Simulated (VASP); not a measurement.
# Where the states of Be lie

Beryllium (Be) (space group P6₃/mmc, No. 194), with a = 2.264 Å and c = 3.544 Å. A PBEsol calculation by VASP (20 × 20 × 11 k-points). Zero is the Fermi level.

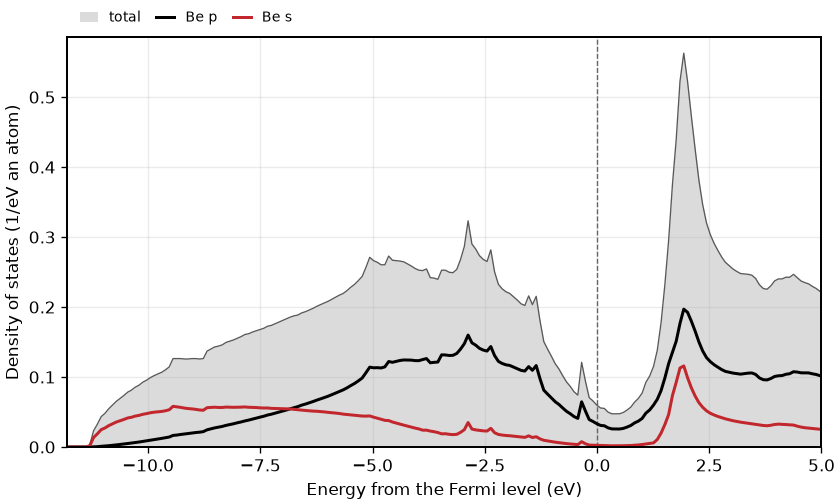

The density of states at the Fermi level is 0.060 per eV and atom. Free of electron–phonon enhancement, the electronic heat capacity that goes with it has γ = 0.14 mJ/(mol K²). From about −11.3 eV up to zero the filled states follow one another without a break and hold 2 electrons an atom; taken together they are a mix of Be p (40 %) and Be s (20 %). Shares are parts of the total, and like the curves by orbital they count only what lies inside spheres round the atoms.

Cost of the run (VASP, SCF and DOS, PBEsol, Be, 2 atoms, k-mesh 20×20×11, cutoff 400 eV): 27 s of wall time on 2 MPI ranks of AMD EPYC 7R13 (Zen 3), shared host.
